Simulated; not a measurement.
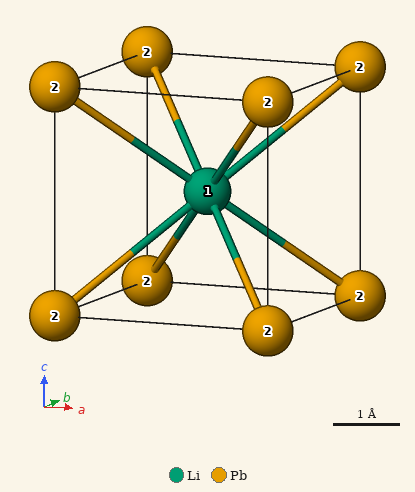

*The structure (ball-and-stick view of the cell of the calculation, seen slightly off an axis; atoms are numbered from 1 in the order of the input).*

Near neighbours in the crystal (not all of them lie inside the picture): Li has 8 Pb at 3.07 Å; Pb has 8 Li at 3.07 Å.

Run report: LiPb, phonon calculation (part 1 of 2)

System: LiPb (2 atoms in the cell).
Method: DFT, r2SCAN, plane waves, PAW, no spin polarisation.

The structure derives from an entry of the Crystallography Open Database. Figures and captions count atoms from 1; the log counts them from 0 in places.

## Input
```yaml
crystal:
  lattice:
    - [3.54229235087, 0.0, 0.0]
    - [0.0, 3.54229235087, 0.0]
    - [0.0, 0.0, 3.54229235087]
  atoms:
    - { symbol: Li, position: [0.5, 0.5, 0.5] }
    - { symbol: Pb, position: [0.0, 0.0, 0.0] }
kpoints:
  mp_grid: { grid: [8, 8, 8] }
scf:
  occupations: { method: fermi_dirac, width: 0.05 }
hamiltonian:
  xc: r2scan
  pseudopotentials: { kind: paw }
phonons:
  qmesh: [2, 2, 2]
  qpath:
    path:
      - [0.0, 0.0, 0.0]
      - [0.0, 0.5, 0.0]
      - [0.5, 0.5, 0.0]
      - [0.0, 0.0, 0.0]
      - [0.5, 0.5, 0.5]
      - [0.0, 0.5, 0.0]
      - [0.5, 0.5, 0.5]
      - [0.5, 0.5, 0.0]
    npoints: 6
  temperatures: { t_min: 0, t_max: 1000, t_step: 100 }
basis:
  ecutrho_ratio: 4
```

Machine: 2 threads of Intel Xeon (Sapphire Rapids), 64 GiB of memory available, shared host.

Launch command:
```bash
dft run input.yaml --threads 2 --pin off --max-ram 6144MiB --backend cpu --events-out ev --progress --plain --runs-dir out
```

## What the program printed
```
Engine: dft, x86_64-unknown-linux-gnu
Pseudopotentials: kind: paw
Pseudopotential: Li, paw, valence charge 3, recommended cutoff 500 eV (meta_gga), Li.paw
Pseudopotential: Pb, paw, valence charge 14, recommended cutoff 500 eV (meta_gga), Pb.paw
Functional definition: r2SCAN
  parameter k0 = 0.174
  parameter k1 = 0.065
  parameter a1 = 4.9479
  exchange = r2scan_x(k0 = k0, k1 = k1, a1 = a1)
  correlation = r2scan_c
Crystal: 4 atoms, lattice volume = 88.896 Å³
Basis set: ecut = 500 eV, 2281 PW (Γ), exchange–correlation on 216×216×432 points (512 copies of the dense FFT grid, shifted against one another)
Bands: 22, of which v1, the nominal top of the filled ones, is band 17 counted from 1 (16 counted from 0)
Symmetry: 32 space group operations
k-points: 45 of 256
Non-local potential: Li, projectors of the file, l = 0: 3, l = 1: 2, l = 2: 1
Non-local potential: Pb, projectors of the file, l = 0: 2, l = 1: 2, l = 2: 2, l = 3: 2
PAW form: soft (Blöchl's): semilocal exchange-correlation on the pseudo side does not see the compensation charge
PAW frozen core: Pb, regenerated for the run's functional (the file was generated under x = pbe(κ = 0.804, μ = 0.2195149727645171), c = pbe(β = 0.06672455060314922))
PAW one-centre angular grid: Li, 302 points (default); XC on 327 of its mesh's 2665 points in the sphere
PAW one-centre angular grid: Pb, 590 points (default); XC on 160 Gauss nodes
Initial density: handed on by an earlier stage of this run
Initial wavefunctions: those handed on with the density
Functional: x = r2scan, c = r2scan; τ floored in thin density (d = 2e-4 eV/Å³)
SCF iter   1: F=—  HF=-24253.216541 eV  |F-HF|=—  |Δ(HF+E_count)|=         —  Δρ=2.48e-8  dr2=4.31e-13  dr2_τ=2.25e-14  ethr=1.84e-12  ⟨swp⟩=5.3  Hψ=4063  notcnv=0
preconditioner: auto → Kerker (q_TF=auto, 2.324 Å⁻¹)  [metal: Δε(μ)=0.130 eV  Ē_g=16.700 eV  σ=0.050 eV  W_gap=0.47  n_scr=16 (ndim 8)  ℏωp=21.6 eV  f_vac=0.000  D(μ)=2.47/eV (n_scr^D=16)]
SCF iter   2: F=-24253.216541 eV  HF=-24253.216541 eV  |F-HF|=1.46e-11  |Δ(HF+E_count)|=  3.64e-12  Δρ=1.45e-8  dr2=1.81e-13  dr2_τ=2.38e-15  ethr=1.00e-12  ⟨swp⟩=3.0  Hψ=2070  notcnv=0
SCF 1 converged in 2 iterations: F = -24253.216541 eV  dr2 = 1.81e-13
  greatest PAW one-centre occupation: 0.999 electrons in one spin orbital (limit 2), on the Li atom at site 2 (counted from 0), in its partial waves of l = 0
iter 1 solved again at ethr=1.00e-12 eV; its pass at ethr=3.10e-3 eV (dr2=2.32e-13 eV) is discarded
SCF iter   1: F=—  HF=-24253.216541 eV  |F-HF|=—  |Δ(HF+E_count)|=         —  Δρ=1.45e-8  dr2=1.80e-13  dr2_τ=2.39e-15  ethr=1.00e-12  ⟨swp⟩=2.2  Hψ=5184  notcnv=0
SCF iter   2: F=-24253.216541 eV  HF=-24253.216541 eV  |F-HF|=3.64e-12  |Δ(HF+E_count)|=  1.09e-11  Δρ=9.18e-9  dr2=8.88e-14  dr2_τ=1.04e-15  ethr=1.00e-12  ⟨swp⟩=3.0  Hψ=2347  notcnv=0
SCF 2 converged in 2 iterations: F = -24253.216541 eV  dr2 = 8.88e-14
phonons: the bands overlap, so this run is a metal and interpolates without the dipole-dipole term. If the crystal is really an insulator or semiconductor, its LO-TO splitting is missing
Symmetry: 2 space group operations
k-points: 78 of 256 (time reversal used)
iter 1 solved again at ethr=1.51e-8 eV; its pass at ethr=3.10e-3 eV (dr2=5.14e-6 eV) is discarded
SCF iter   1: F=—  HF=-24253.216536 eV  |F-HF|=—  |Δ(HF+E_count)|=         —  Δρ=3.14e-5  dr2=3.14e-6  dr2_τ=6.08e-8  ethr=1.51e-8  ⟨swp⟩=3.0  Hψ=10221  notcnv=0  defer=31
preconditioner: auto → Kerker (q_TF=auto, 2.324 Å⁻¹)  [metal: Δε(μ)=0.126 eV  Ē_g=16.700 eV  σ=0.050 eV  W_gap=0.45  n_scr=16 (ndim 8)  ℏωp=21.6 eV  f_vac=0.000  D(μ)=2.47/eV (n_scr^D=16)]
SCF iter   2: F=—  HF=-24253.216537 eV  |F-HF|=—  |Δ(HF+E_count)|=   4.35e-8  Δρ=1.90e-5  dr2=1.35e-6  dr2_τ=6.78e-9  ethr=9.25e-9  ⟨swp⟩=1.5  Hψ=1745  notcnv=0  defer=31
SCF iter   3: F=—  HF=-24253.216536 eV  |F-HF|=—  |Δ(HF+E_count)|=   7.16e-8  Δρ=7.32e-6  dr2=2.64e-7  dr2_τ=1.22e-9  ethr=3.98e-9  ⟨swp⟩=1.9  Hψ=1961  notcnv=0  defer=31
SCF iter   4: F=—  HF=-24253.216536 eV  |F-HF|=—  |Δ(HF+E_count)|=   5.57e-9  Δρ=2.66e-6  dr2=1.10e-8  dr2_τ=3.07e-10  ethr=7.76e-10  ⟨swp⟩=2.0  Hψ=2032  notcnv=0  defer=31
SCF iter   5: F=—  HF=-24253.216536 eV  |F-HF|=—  |Δ(HF+E_count)|=   3.00e-9  Δρ=8.40e-7  dr2=2.76e-9  dr2_τ=2.10e-11  ethr=3.23e-11  ⟨swp⟩=2.4  Hψ=2804  notcnv=0  defer=31
SCF iter   6: F=—  HF=-24253.216536 eV  |F-HF|=—  |Δ(HF+E_count)|=  1.35e-10  Δρ=2.52e-7  dr2=2.39e-10  dr2_τ=1.76e-12  ethr=8.13e-12  ⟨swp⟩=2.0  Hψ=2058  notcnv=0  defer=31
SCF iter   7: F=—  HF=-24253.216536 eV  |F-HF|=—  |Δ(HF+E_count)|=  3.27e-11  Δρ=8.90e-8  dr2=1.13e-11  dr2_τ=1.61e-13  ethr=1.00e-12  ⟨swp⟩=2.0  Hψ=2068  notcnv=0  defer=31
SCF iter   8: F=-24253.216536 eV  HF=-24253.216536 eV  |F-HF|=1.82e-11  |Δ(HF+E_count)|=  1.09e-11  Δρ=2.85e-8  dr2=8.70e-13  dr2_τ=4.96e-14  ethr=1.00e-12  ⟨swp⟩=5.5  Hψ=7215  notcnv=0
SCF 3 converged in 8 iterations: F = -24253.216536 eV  dr2 = 8.70e-13
  greatest PAW one-centre occupation: 0.999 electrons in one spin orbital (limit 2), on the Li atom at site 0 (counted from 0), in its partial waves of l = 0
iter 1 solved again at ethr=2.42e-8 eV; its pass at ethr=3.10e-3 eV (dr2=8.21e-6 eV) is discarded
SCF iter   1: F=—  HF=-24253.216540 eV  |F-HF|=—  |Δ(HF+E_count)|=         —  Δρ=3.65e-5  dr2=7.76e-6  dr2_τ=8.77e-8  ethr=2.42e-8  ⟨swp⟩=2.1  Hψ=8949  notcnv=0  defer=31
preconditioner: auto → Kerker (q_TF=auto, 2.324 Å⁻¹)  [metal: Δε(μ)=0.128 eV  Ē_g=16.700 eV  σ=0.050 eV  W_gap=0.46  n_scr=16 (ndim 8)  ℏωp=21.6 eV  f_vac=0.000  D(μ)=2.47/eV (n_scr^D=16)]
SCF iter   2: F=—  HF=-24253.216539 eV  |F-HF|=—  |Δ(HF+E_count)|=   1.40e-6  Δρ=2.26e-5  dr2=3.22e-6  dr2_τ=1.21e-8  ethr=2.28e-8  ⟨swp⟩=1.0  Hψ=1675  notcnv=0  defer=31
SCF iter   3: F=—  HF=-24253.216537 eV  |F-HF|=—  |Δ(HF+E_count)|=   1.64e-6  Δρ=6.35e-6  dr2=1.39e-7  dr2_τ=7.49e-10  ethr=9.46e-9  ⟨swp⟩=1.5  Hψ=1753  notcnv=0  defer=31
SCF iter   4: F=—  HF=-24253.216537 eV  |F-HF|=—  |Δ(HF+E_count)|=   2.73e-8  Δρ=2.66e-6  dr2=1.51e-8  dr2_τ=1.94e-10  ethr=4.10e-10  ⟨swp⟩=2.0  Hψ=2050  notcnv=0  defer=31
SCF iter   5: F=—  HF=-24253.216537 eV  |F-HF|=—  |Δ(HF+E_count)|=   3.40e-9  Δρ=1.03e-6  dr2=2.17e-9  dr2_τ=2.67e-11  ethr=4.45e-11  ⟨swp⟩=2.4  Hψ=2328  notcnv=0  defer=31
SCF iter   6: F=—  HF=-24253.216537 eV  |F-HF|=—  |Δ(HF+E_count)|=   1.05e-9  Δρ=3.88e-7  dr2=3.74e-10  dr2_τ=1.97e-12  ethr=6.38e-12  ⟨swp⟩=2.0  Hψ=2073  notcnv=0  defer=31
SCF iter   7: F=—  HF=-24253.216537 eV  |F-HF|=—  |Δ(HF+E_count)|=  2.40e-10  Δρ=1.32e-7  dr2=3.37e-11  dr2_τ=1.20e-13  ethr=1.10e-12  ⟨swp⟩=2.0  Hψ=2073  notcnv=0  defer=31
SCF iter   8: F=-24253.216537 eV  HF=-24253.216537 eV  |F-HF|=1.46e-11  |Δ(HF+E_count)|=  4.00e-11  Δρ=4.12e-8  dr2=1.67e-12  dr2_τ=3.86e-14  ethr=1.00e-12  ⟨swp⟩=6.1  Hψ=7475  notcnv=0
SCF 4 converged in 8 iterations: F = -24253.216537 eV  dr2 = 1.67e-12
Basis set: ecut = 500 eV, 2273 PW (Γ), FFT grids on a1, a2, a2+a3, exchange–correlation on 216×320×320 points (512 copies of the dense FFT grid, shifted against one another)
SCF iter   1: F=—  HF=-24253.216541 eV  |F-HF|=—  |Δ(HF+E_count)|=         —  Δρ=2.72e-8  dr2=6.17e-13  dr2_τ=2.51e-14  ethr=1.84e-12  ⟨swp⟩=5.4  Hψ=4102  notcnv=0
preconditioner: auto → Kerker (q_TF=auto, 2.324 Å⁻¹)  [metal: Δε(μ)=0.130 eV  Ē_g=16.633 eV  σ=0.050 eV  W_gap=0.47  n_scr=18 (ndim 8)  ℏωp=21.6 eV  f_vac=0.000  D(μ)=2.47/eV (n_scr^D=18)]
SCF iter   2: F=-24253.216541 eV  HF=-24253.216541 eV  |F-HF|=2.91e-11  |Δ(HF+E_count)|=  7.28e-12  Δρ=1.66e-8  dr2=2.97e-13  dr2_τ=3.66e-15  ethr=1.00e-12  ⟨swp⟩=3.0  Hψ=2086  notcnv=0
SCF 5 converged in 2 iterations: F = -24253.216541 eV  dr2 = 2.97e-13
k-points: 86 of 256 (time reversal used)
iter 1 solved again at ethr=1.51e-8 eV; its pass at ethr=3.10e-3 eV (dr2=5.15e-6 eV) is discarded
SCF iter   1: F=—  HF=-24253.216536 eV  |F-HF|=—  |Δ(HF+E_count)|=         —  Δρ=3.26e-5  dr2=3.17e-6  dr2_τ=6.61e-8  ethr=1.51e-8  ⟨swp⟩=3.0  Hψ=11326  notcnv=0  defer=30
preconditioner: auto → Kerker (q_TF=auto, 2.324 Å⁻¹)  [metal: Δε(μ)=0.128 eV  Ē_g=16.633 eV  σ=0.050 eV  W_gap=0.46  n_scr=18 (ndim 8)  ℏωp=21.6 eV  f_vac=0.000  D(μ)=2.47/eV (n_scr^D=18)]
SCF iter   2: F=—  HF=-24253.216537 eV  |F-HF|=—  |Δ(HF+E_count)|=   8.83e-7  Δρ=2.00e-5  dr2=1.30e-6  dr2_τ=7.48e-9  ethr=9.33e-9  ⟨swp⟩=1.6  Hψ=1935  notcnv=0  defer=30
SCF iter   3: F=—  HF=-24253.216537 eV  |F-HF|=—  |Δ(HF+E_count)|=   8.17e-8  Δρ=7.88e-6  dr2=1.84e-7  dr2_τ=1.34e-9  ethr=3.82e-9  ⟨swp⟩=2.7  Hψ=2899  notcnv=0  defer=30
SCF iter   4: F=—  HF=-24253.216537 eV  |F-HF|=—  |Δ(HF+E_count)|=   3.79e-8  Δρ=2.38e-6  dr2=6.29e-9  dr2_τ=1.69e-10  ethr=5.40e-10  ⟨swp⟩=3.0  Hψ=3358  notcnv=0  defer=30
SCF iter   5: F=—  HF=-24253.216537 eV  |F-HF|=—  |Δ(HF+E_count)|=   3.97e-9  Δρ=9.49e-7  dr2=1.64e-9  dr2_τ=2.54e-11  ethr=1.85e-11  ⟨swp⟩=2.0  Hψ=3147  notcnv=0  defer=30
SCF iter   6: F=—  HF=-24253.216537 eV  |F-HF|=—  |Δ(HF+E_count)|=   1.32e-9  Δρ=3.40e-7  dr2=2.79e-10  dr2_τ=1.36e-12  ethr=4.82e-12  ⟨swp⟩=2.0  Hψ=2285  notcnv=0  defer=30
SCF iter   7: F=—  HF=-24253.216537 eV  |F-HF|=—  |Δ(HF+E_count)|=  2.33e-10  Δρ=9.84e-8  dr2=1.46e-11  dr2_τ=1.34e-13  ethr=1.00e-12  ⟨swp⟩=2.0  Hψ=3330  notcnv=0  defer=30
SCF iter   8: F=-24253.216537 eV  HF=-24253.216537 eV  |F-HF|=7.28e-12  |Δ(HF+E_count)|=  7.28e-12  Δρ=3.86e-8  dr2=2.00e-12  dr2_τ=3.92e-14  ethr=1.00e-12  ⟨swp⟩=5.8  Hψ=7849  notcnv=0
SCF 6 converged in 8 iterations: F = -24253.216537 eV  dr2 = 2.00e-12
iter 1 solved again at ethr=1.29e-8 eV; its pass at ethr=3.10e-3 eV (dr2=4.40e-6 eV) is discarded
```

Timing: the run behind this took 2.4 min on 2 threads of Intel Xeon Platinum 8488C (Sapphire Rapids). The machine was shared with other jobs. The program was a development build.
